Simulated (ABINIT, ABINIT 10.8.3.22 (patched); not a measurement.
# CaO (Fm-3m): RPA correlation energy against the basis

How does the RPA correlation energy of CaO (Fm-3m) approach its basis limit?

Method: PBE and many-body steps on it, plane waves, in ABINIT 10.8.3.22 (patched build).

## Step 1: The starting structure

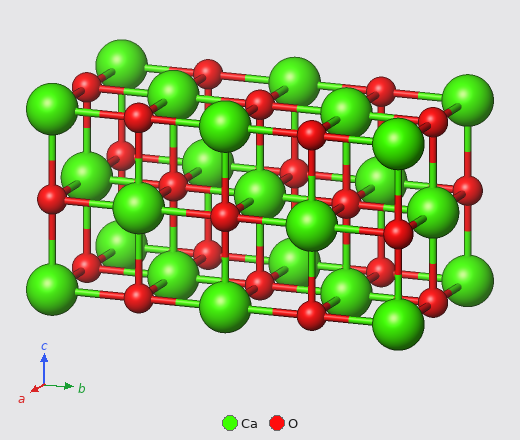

Start, viewed slightly off an axis; calcium green, oxygen red. 1×2×1 cells are drawn. This picture shows the conventional cell, with its axes. Some periodic images of atoms are drawn too.

The cell and positions are those that the Materials Project relaxed with its own functionals (PBE, PBE+U or r2SCAN), kept fixed.

## Step 2: Empty states on the mesh, 4×4×4 mesh, 176 bands

This step: ABINIT 10.8.3.22 (patched build); DFT, PBE, plane waves, norm-conserving pseudopotentials.

The sums over transitions need many empty states on a uniform mesh; this step solves for them.

Contents of run.abi:

```
acell 3*1.0 Angstrom
rprim 
  -0.000000000000 2.403555696000 2.403555696000
  2.403555696000 -0.000000000000 2.403555696000
  2.403555696000 2.403555696000 -0.000000000000
ntypat 2
znucl 20 8
natom 2
typat 1 2
xred 
  0.000000000000 0.000000000000 0.000000000000
  0.500000000000 0.500000000000 0.500000000000
pp_dirpath "pseudos"
pseudos "Ca.upf, O.upf"
ecut 36
ngkpt 4 4 4
nshiftk 1
shiftk 0 0 0
kptopt 1
chksymbreak 0
iscf -2
irdden 1
istwfk *1
nband 176
nbdbuf 16
tolwfr 1e-09
nstep 60
prtvol 0
indata_prefix "in"
outdata_prefix "out"
tmpdata_prefix "tmp"
```

Command:

```
abinit run.abi > log
```

Numbers of over 12 decimals in the logs are rounded to 6 here.

The log of the run:

```text
.Version 10.8.3.22 of ABINIT. v10.8.2 released Aug 2026.

 Symmetries : space group Fm -3 m (#225); Bravais cF (face-center cubic)
[... echo of the input left out ...]
== DATASET  1 ==================================================================
-   mpi_nproc: 1, omp_nthreads: -1 (-1 if OMP is not activated)

--- !DatasetInfo
iteration_state: {dtset: 1, }
dimensions: {natom: 2, nkpt: 8, mband: 176, nsppol: 1, nspinor: 1, nspden: 1, mpw: 1964, }
cutoff_energies: {ecut:  36.0, pawecutdg:  -1.0, }
electrons: {nelect:   1.60000000E+01, charge:   0.00000000E+00, occopt:   1.00000000E+00, tsmear:   1.00000000E-02, }

 Real(R)+Recip(G) space primitive vectors, cartesian coordinates (Bohr,Bohr^-1):
 R(1)=  0.0000000  4.5420620  4.5420620  G(1)= -0.1100822  0.1100822  0.1100822
 R(2)=  4.5420620  0.0000000  4.5420620  G(2)=  0.1100822 -0.1100822  0.1100822
 R(3)=  4.5420620  4.5420620  0.0000000  G(3)=  0.1100822  0.1100822 -0.1100822
 Unit cell volume ucvol=  1.8740845E+02 bohr^3
 Angles (23,13,12)=  6.00000000E+01  6.00000000E+01  6.00000000E+01 degrees

 getcut: wavevector=  0.0000  0.0000  0.0000  ngfft=  36  36  36
         ecut(hartree)=     36.000   => boxcut(ratio)=   2.07500

--- Pseudopotential description ------------------------------------------------
- Ca Generated using ONCVPSP code by D. R. Hamann
- 20.00000  10.00000  171031                  znucl, zion, pspdat
12 -101130 2 -1 1766                          pspcod,pspxc,lmax,lloc,mmax
     nproj     2     2     2
  pspatm : epsatm=   12.33471919
         --- l  ekb(1:nproj) -->
             0   10.063789    0.972391
             1    3.049878    0.471799
             2   -3.406671   -1.078890
 pspatm: atomic psp has been read  and splines computed

- O Generated using ONCVPSP code by D. R. Hamann
-  8.00000   6.00000  171031                  znucl, zion, pspdat
12 -101130 2 -1 936                           pspcod,pspxc,lmax,lloc,mmax
     nproj     2     2     1
  pspatm : epsatm=    6.19545534
         --- l  ekb(1:nproj) -->
[...]
2   -1.331955
 pspatm: atomic psp has been read  and splines computed

--------------------------------------------------------------------------------

================================================================================
 prteigrs : about to open file out_EIG
 Non-SCF case, kpt    1 (  0.00000  0.00000  0.00000), residuals and eigenvalues=
  6.84E-10  6.31E-11  4.28E-10  1.77E-10  5.00E-10  4.59E-11  3.98E-10  1.05E-10
  7.08E-10  2.15E-11  2.42E-10  7.53E-10  3.75E-11  9.77E-11  4.02E-10  2.76E-10
  4.51E-10  3.92E-10  3.85E-10  4.69E-10  6.35E-10  3.34E-11  1.37E-10  1.25E-10
[...]
-1.1967E+00 -4.8954E-01 -4.8954E-01 -4.8954E-01 -3.8130E-01  1.8724E-01
  1.8724E-01  1.8724E-01  3.6161E-01  4.1644E-01  4.1644E-01  4.1644E-01
  4.7145E-01  4.7145E-01  7.3921E-01  1.0111E+00  1.0111E+00  1.0111E+00
[...]
6.3767E+00  6.4285E+00  6.4285E+00  6.4314E+00  6.4314E+00  6.4314E+00
  6.4358E+00  6.5005E+00  6.5005E+00  6.5005E+00  6.5150E+00  6.5150E+00
  6.9184E+00  6.9191E+00
 prteigrs : prtvol=0 or 1, do not print more k-points.

--- !ResultsGS
iteration_state: {dtset: 1, }
comment   : Summary of ground state results
lattice_vectors:
- [ -0.0000000,   4.5420620,   4.5420620, ]
- [  4.5420620,  -0.0000000,   4.5420620, ]
- [  4.5420620,   4.5420620,  -0.0000000, ]
lattice_lengths: [   6.42345,    6.42345,    6.42345, ]
lattice_angles: [ 60.000,  60.000,  60.000, ] # degrees, (23, 13, 12)
lattice_volume:   1.8740845E+02
convergence: {deltae:  0.000E+00, res2:  0.000E+00, residm:  9.991E-10, diffor:  0.000E+00, }
etotal    :  -5.53868824E+01
entropy   :   0.00000000E+00
fermie    :   1.87243462E-01
cartesian_stress_tensor: null
pressure_GPa: null
xred      :
- [  0.0000E+00,   0.0000E+00,   0.0000E+00, Ca]
- [  5.0000E-01,   5.0000E-01,   5.0000E-01,  O]
cartesian_forces: null
force_length_stats: {min: null, max: null, mean: null, }

 Integrated electronic density in atomic spheres:
 ------------------------------------------------
 Atom  Sphere_radius  Integrated_density
[...]
================================================================================

 ----iterations are completed or convergence reached----

 Mean square residual over all n,k,spin=   35.090E-11; max=  99.906E-11
 reduced coordinates (array xred) for    2 atoms
       0.000000000000      0.000000000000      0.000000000000
       0.500000000000      0.500000000000      0.500000000000

 cartesian coordinates (angstrom) at end:
    1      0.000000     0.000000     0.000000
    2      2.403556     2.403556     2.403556
 length scales=  1.889726125908  1.889726125908  1.889726125908 bohr
              =  1.000000000000  1.000000000000  1.000000000000 angstroms
 prteigrs : about to open file out_EIG
 Eigenvalues (hartree) for nkpt=   8  k points:
 kpt#   1, nband=176, wtk=  0.01563, kpt=  0.0000  0.0000  0.0000 (reduced coord)
[...]
6.24266    6.24266    6.37668    6.42848    6.42848    6.43143    6.43143    6.43143
   6.43580    6.50054    6.50054    6.50054    6.51496    6.51496    6.91836    6.91911
 prteigrs : prtvol=0 or 1, do not print more k-points.

== END DATASET(S) ==============================================================
================================================================================

 -outvars: echo values of variables after computation  --------
            nband         176
             nkpt           8
          spgroup         225
 [... the other variables as echoed above ...]

 Calculation completed.
```

It took 57 s on 1 MPI rank of Arm Neoverse V2, shared host; peak memory 0.1 GiB.

This step gave:

```
gap                                                           : 3.662 eV
k of the valence top                                          : 0, 0, 0
k of the conduction bottom                                    : 0.5, 0.5, 0
least direct gap                                              : 4.035 eV
k points computed                                             : 8
lowest point of the top converged band, above the valence top : 164.7764 eV
```

On this mesh the gap is 3.662 eV.

The density comes from a self-consistent run that is not shown.

## Step 3: RPA energy: 4×4×4 mesh, 33 bands, screening to 65.3 eV

The RPA dielectric matrix is built and inverted for each q.

This step: RPA screening on PBE, plane waves, norm-conserving pseudopotentials.

run.abi: that of step 2 with these lines changed.

```diff
@@ -20,10 +20,15 @@
 chksymbreak 0
-iscf -2
-irdden 1
 istwfk *1
-nband 176
-nbdbuf 16
-tolwfr 1e-09
-nstep 60
-prtvol 0
+occopt 1
+irdwfk 1
+optdriver 3
+nband 33
+ecuteps 2.4
+inclvkb 2
+awtr 1
+symchi 1
+gwcalctyp 1
+nfreqre 0
+nfreqim 8
+gwrpacorr 1
 indata_prefix "in"
```

Command:

```
abinit run.abi > log
```

The log of the run:

```text
.Version 10.8.3.22 of ABINIT. v10.8.2 released Aug 2026.

 Symmetries : space group Fm -3 m (#225); Bravais cF (face-center cubic)
[... echo of the input left out ...]
== DATASET  1 ==================================================================
-   mpi_nproc: 1, omp_nthreads: -1 (-1 if OMP is not activated)

--- !DatasetInfo
iteration_state: {dtset: 1, }
dimensions: {natom: 2, nkpt: 8, mband: 33, nsppol: 1, nspinor: 1, nspden: 1, mpw: 1964, }
cutoff_energies: {ecut:  36.0, pawecutdg:  -1.0, }
electrons: {nelect:   1.60000000E+01, charge:   0.00000000E+00, occopt:   1.00000000E+00, tsmear:   1.00000000E-02, }

 SCREENING: Calculation of the susceptibility and dielectric matrices

 Based on a program developped by R.W. Godby, V. Olevano, G. Onida, and L. Reining.
 Incorporated in ABINIT by V. Olevano, G.-M. Rignanese, and M. Torrent.
.Using double precision arithmetic ; gwpc =  8

[... cell and pseudopotentials left out ...]
--------------------------------------------------------------------------------

 ==== K-mesh for the wavefunctions ====
 Number of points in the irreducible wedge :     8
[... list of points left out ...]
 Together with 48 symmetry operations and time-reversal symmetry
 yields    64 points in the full Brillouin Zone.

 ==== Q-mesh for the screening function ====
 Number of points in the irreducible wedge :     8
[... list of points left out ...]
 Together with 48 symmetry operations and time-reversal symmetry
 yields    64 points in the full Brillouin Zone.

 setmesh: FFT mesh size selected  =    24x   24x   24
          total number of points  =        13824

 vcoul_init : cutoff-mode = AUXILIARY_FUNCTION
 q-points for optical limit:   1
     1)      0.000010    0.000020    0.000030

- screening: taking advantage of time-reversal symmetry
- Maximum band index for partially occupied states nbvw = 8
- Remaining bands to be divided among processors   nbcw = 25
- Number of bands treated by each node ~25

 Number of electrons calculated from density =   16.0000; Expected =   16.0000
 average of density, n =  0.085375
 r_s =    1.4088
 omega_plasma =   28.1852 [eV]

 calculating chi0 at frequencies [eV] :
  1    0.000000E+00    0.000000E+00
  2    0.000000E+00    1.343289E+03
  3    0.000000E+00    2.404413E+02
[...]
8    0.000000E+00    3.079585E+00
  9    0.000000E+00    5.512287E-01

--------------------------------------------------------------------------------
  q-point number  1        q = ( 0.000000, 0.000000, 0.000000) [r.l.u.]
--------------------------------------------------------------------------------
[... chi0 elements left out ...]
  [... further frequencies ...]

 For q-point:  0.000010 0.000020 0.000030
  dielectric constant =   3.7694
  dielectric constant without local fields =   4.0180

  Average fulfillment of the sum rule on Im[epsilon] for q-point    1 :     45.30  [%]
[... wings left out ...]
  q-point number  2        q = ( 0.250000, 0.000000, 0.000000) [r.l.u.]
--------------------------------------------------------------------------------
[... chi0 elements left out ...]
  [... further frequencies ...]

  Average fulfillment of the sum rule on Im[epsilon] for q-point    2 :     63.60  [%]

 [... 6 further q-points ...]
```

Elapsed: 6.5 s, on 1 MPI rank; peak memory 0.13 GiB.

This step gave:

```
ε∞ with local fields, on this mesh, along the program's q direction : 3.769
the same without local fields                                       : 4.018
plasma frequency                                                    : 28.19 eV
plane waves in the screening matrix                                 : 27
RPA correlation energy                                              : -8.473 eV
```

Local fields lower ε∞ by 6 %. On a Γ-centred mesh this coarse the value itself is usually too large, while a short band sum pulls it down.

## Step 4: RPA energy: 4×4×4 mesh, 61 bands, screening to 108.8 eV

run.abi: that of step 3 with these lines changed.

```diff
@@ -24,4 +24,4 @@
 optdriver 3
-nband 33
-ecuteps 2.4
+nband 61
+ecuteps 4
 inclvkb 2
```

Command:

```
abinit run.abi > log
```

The log of the run:

```text
.Version 10.8.3.22 of ABINIT. v10.8.2 released Aug 2026.

 Symmetries : space group Fm -3 m (#225); Bravais cF (face-center cubic)
[... echo of the input left out ...]
== DATASET  1 ==================================================================
-   mpi_nproc: 1, omp_nthreads: -1 (-1 if OMP is not activated)

--- !DatasetInfo
iteration_state: {dtset: 1, }
dimensions: {natom: 2, nkpt: 8, mband: 61, nsppol: 1, nspinor: 1, nspden: 1, mpw: 1964, }
cutoff_energies: {ecut:  36.0, pawecutdg:  -1.0, }
electrons: {nelect:   1.60000000E+01, charge:   0.00000000E+00, occopt:   1.00000000E+00, tsmear:   1.00000000E-02, }

 SCREENING: Calculation of the susceptibility and dielectric matrices

 Based on a program developped by R.W. Godby, V. Olevano, G. Onida, and L. Reining.
 Incorporated in ABINIT by V. Olevano, G.-M. Rignanese, and M. Torrent.
.Using double precision arithmetic ; gwpc =  8

[... cell and pseudopotentials left out ...]
--------------------------------------------------------------------------------

 ==== K-mesh for the wavefunctions ====
 Number of points in the irreducible wedge :     8
[...]
- Number of bands treated by each node ~53

 Number of electrons calculated from density =   16.0000; Expected =   16.0000
 average of density, n =  0.085375
 r_s =    1.4088
 omega_plasma =   28.1852 [eV]

 calculating chi0 at frequencies [eV] :
  1    0.000000E+00    0.000000E+00
  2    0.000000E+00    1.343289E+03
  3    0.000000E+00    2.404413E+02
[...]
8    0.000000E+00    3.079585E+00
  9    0.000000E+00    5.512287E-01

--------------------------------------------------------------------------------
  q-point number  1        q = ( 0.000000, 0.000000, 0.000000) [r.l.u.]
--------------------------------------------------------------------------------
[... chi0 elements left out ...]
  [... further frequencies ...]

 For q-point:  0.000010 0.000020 0.000030
  dielectric constant =   3.7019
  dielectric constant without local fields =   4.0369

  Average fulfillment of the sum rule on Im[epsilon] for q-point    1 :     63.55  [%]
[... wings left out ...]
  q-point number  2        q = ( 0.250000, 0.000000, 0.000000) [r.l.u.]
--------------------------------------------------------------------------------
[... chi0 elements left out ...]
  [... further frequencies ...]

  Average fulfillment of the sum rule on Im[epsilon] for q-point    2 :     75.06  [%]

 [... 6 further q-points ...]
```

The job ended after 14 s (1 MPI rank; peak memory 0.18 GiB).

This step gave:

```yaml
eps_infinity_with_local_fields_on_this_mesh_along_the_program_s_q_direction: 3.702
the_same_without_local_fields: 4.037
plasma_frequency: 28.19 eV
plane_waves_in_the_screening_matrix: 65
rpa_correlation_energy: -14.42 eV
```

## Step 5: RPA energy: 4×4×4 mesh, 106 bands, screening to 163.3 eV

run.abi: that of step 4 with these lines changed.

```diff
@@ -24,4 +24,4 @@
 optdriver 3
-nband 61
-ecuteps 4
+nband 106
+ecuteps 6
 inclvkb 2
```

Command:

```
abinit run.abi > log
```

The log of the run:

```text
.Version 10.8.3.22 of ABINIT. v10.8.2 released Aug 2026.

 Symmetries : space group Fm -3 m (#225); Bravais cF (face-center cubic)
[... echo of the input left out ...]
== DATASET  1 ==================================================================
-   mpi_nproc: 1, omp_nthreads: -1 (-1 if OMP is not activated)

--- !DatasetInfo
iteration_state: {dtset: 1, }
dimensions: {natom: 2, nkpt: 8, mband: 106, nsppol: 1, nspinor: 1, nspden: 1, mpw: 1964, }
cutoff_energies: {ecut:  36.0, pawecutdg:  -1.0, }
[...]
[... chi0 elements left out ...]
  [... further frequencies ...]

 For q-point:  0.000010 0.000020 0.000030
  dielectric constant =   3.6854
  dielectric constant without local fields =   4.0408

  Average fulfillment of the sum rule on Im[epsilon] for q-point    1 :     75.15  [%]
[... wings left out ...]
  q-point number  2        q = ( 0.250000, 0.000000, 0.000000) [r.l.u.]
--------------------------------------------------------------------------------
[... chi0 elements left out ...]
  [... further frequencies ...]

  Average fulfillment of the sum rule on Im[epsilon] for q-point    2 :     82.35  [%]

 [... 6 further q-points ...]
```

The job ended after 44 s (1 MPI rank; peak memory 0.3 GiB).

This step gave:

* ε∞ with local fields, on this mesh, along the program's q direction: 3.685
* the same without local fields: 4.041
* plasma frequency: 28.19 eV
* plane waves in the screening matrix: 137
* RPA correlation energy: -19.12 eV

## Step 6: RPA energy: 4×4×4 mesh, 160 bands, screening to 215 eV

run.abi: that of step 5 with these lines changed.

```diff
@@ -24,4 +24,4 @@
 optdriver 3
-nband 106
-ecuteps 6
+nband 160
+ecuteps 7.9
 inclvkb 2
```

Command:

```
abinit run.abi > log
```

The log of the run:

```text
.Version 10.8.3.22 of ABINIT. v10.8.2 released Aug 2026.

 Symmetries : space group Fm -3 m (#225); Bravais cF (face-center cubic)
[... echo of the input left out ...]
== DATASET  1 ==================================================================
-   mpi_nproc: 1, omp_nthreads: -1 (-1 if OMP is not activated)

--- !DatasetInfo
iteration_state: {dtset: 1, }
dimensions: {natom: 2, nkpt: 8, mband: 160, nsppol: 1, nspinor: 1, nspden: 1, mpw: 1964, }
cutoff_energies: {ecut:  36.0, pawecutdg:  -1.0, }
[...]
[... chi0 elements left out ...]
  [... further frequencies ...]

 For q-point:  0.000010 0.000020 0.000030
  dielectric constant =   3.6835
  dielectric constant without local fields =   4.0417

  Average fulfillment of the sum rule on Im[epsilon] for q-point    1 :     82.29  [%]
[... wings left out ...]
  q-point number  2        q = ( 0.250000, 0.000000, 0.000000) [r.l.u.]
--------------------------------------------------------------------------------
[... chi0 elements left out ...]
  [... further frequencies ...]

  Average fulfillment of the sum rule on Im[epsilon] for q-point    2 :     86.51  [%]

 [... 6 further q-points ...]
```

Elapsed: 94 s, on 1 MPI rank; peak memory 0.41 GiB.

Numbers from this step:

| Quantity | Value |
| --- | --- |
| ε∞ with local fields, on this mesh, along the program's q direction | 3.683 |
| the same without local fields | 4.042 |
| plasma frequency | 28.19 eV |
| plane waves in the screening matrix | 181 |
| RPA correlation energy | -21.34 eV |

## Step 7: RPA energy: 4×4×4 mesh, 61 bands, screening to 136.1 eV, 14 frequencies

run.abi: that of step 6 with these lines changed.

```diff
@@ -24,4 +24,4 @@
 optdriver 3
-nband 160
-ecuteps 7.9
+nband 61
+ecuteps 5
 inclvkb 2
@@ -31,3 +31,3 @@
 nfreqre 0
-nfreqim 8
+nfreqim 14
 gwrpacorr 1
```

Command:

```
abinit run.abi > log
```

The log of the run:

```text
.Version 10.8.3.22 of ABINIT. v10.8.2 released Aug 2026.

 Symmetries : space group Fm -3 m (#225); Bravais cF (face-center cubic)
[... echo of the input left out ...]
== DATASET  1 ==================================================================
-   mpi_nproc: 1, omp_nthreads: -1 (-1 if OMP is not activated)

--- !DatasetInfo
iteration_state: {dtset: 1, }
dimensions: {natom: 2, nkpt: 8, mband: 61, nsppol: 1, nspinor: 1, nspden: 1, mpw: 1964, }
cutoff_energies: {ecut:  36.0, pawecutdg:  -1.0, }
[...]
[... chi0 elements left out ...]
  [... further frequencies ...]

 For q-point:  0.000010 0.000020 0.000030
  dielectric constant =   3.6837
  dielectric constant without local fields =   4.0369

  Average fulfillment of the sum rule on Im[epsilon] for q-point    1 :     61.38  [%]
[... wings left out ...]
  q-point number  2        q = ( 0.250000, 0.000000, 0.000000) [r.l.u.]
--------------------------------------------------------------------------------
[... chi0 elements left out ...]
  [... further frequencies ...]

  Average fulfillment of the sum rule on Im[epsilon] for q-point    2 :     74.20  [%]

 [... 6 further q-points ...]
```

Wall time 26 s (1 MPI rank); peak memory 0.19 GiB.

This step gave:

- ε∞ with local fields, on this mesh, along the program's q direction: 3.684
- the same without local fields: 4.037
- plasma frequency: 28.19 eV
- plane waves in the screening matrix: 113
- RPA correlation energy: -16.25 eV

## Step 8: The rungs together

Times are wall times on 1 MPI rank of Arm Neoverse V2, shared host, good to a factor of about two.

```csv
bands,cutoff (eV),plane waves,frequencies,E_c (eV/atom),time
33,65.3,27,8,-4.236,6.5 s
61,108.8,65,8,-7.208,14 s
106,163.3,137,8,-9.560,44 s
160,215,181,8,-10.672,94 s
61,136.1,113,14,-8.127,26 s
```

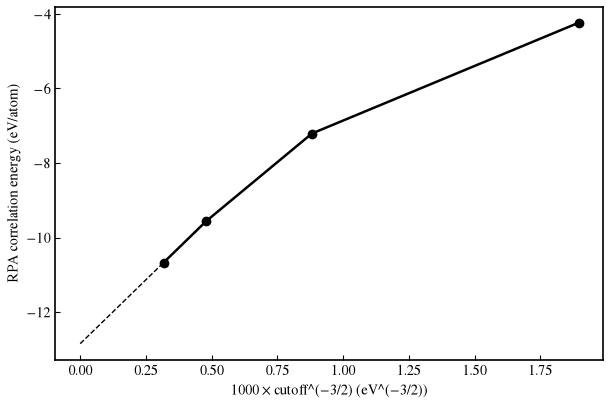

Correlation energy against the cutoff to the power −3/2; dashed, the line to the limit.

## Step 9: Summary of results

```
4×4×4 mesh, 33 bands, screening to 65.3 eV   : -4.236 eV/atom
4×4×4 mesh, 61 bands, screening to 108.8 eV  : -7.208 eV/atom
4×4×4 mesh, 106 bands, screening to 163.3 eV : -9.560 eV/atom
4×4×4 mesh, 160 bands, screening to 215 eV   : -10.672 eV/atom
limit by the two highest rungs               : -12.85 eV/atom
```

**Reading.** Rows off the diagonal of bands and cutoff are checks and stay out of the ladder. The energy is still falling: −1.112 eV/atom over the last rung. A line in cutoff^(−3/2) puts the limit near -12.85 eV/atom, 20 % beyond the top rung; the pair below gives -12.36, so the estimate is rough. The value holds the valence electrons of these pseudopotentials alone, on one mesh; differences between structures converge far faster than the total.

[Paths, hosts, dates, memory and timing lines, banners, echoed tables and standing remarks are left out of the program output.]

[Logs are printed without paths, hosts, clocks, repeated set-up lines and the standing remarks that a program may print on its own settings, such as how far it seeks lower states.]

[Runs of the session that timed out or met a known fault of the program may be left out.]

[Hosts, paths, dates, database ids (printed as entryN), source tags and the programs' standing remarks are cut or masked in the printed files.]

[G0W0 gaps are taken among the corrected bands and points alone; a level outside them can change the order at an edge.]

[Where the unnamed code stands beside ABINIT at settings called matched, ABINIT's density can come from a denser mesh and the files from another edition; pairs whose starting gaps differed by over 0.03 eV were left out, so agreement reads better than it is.]
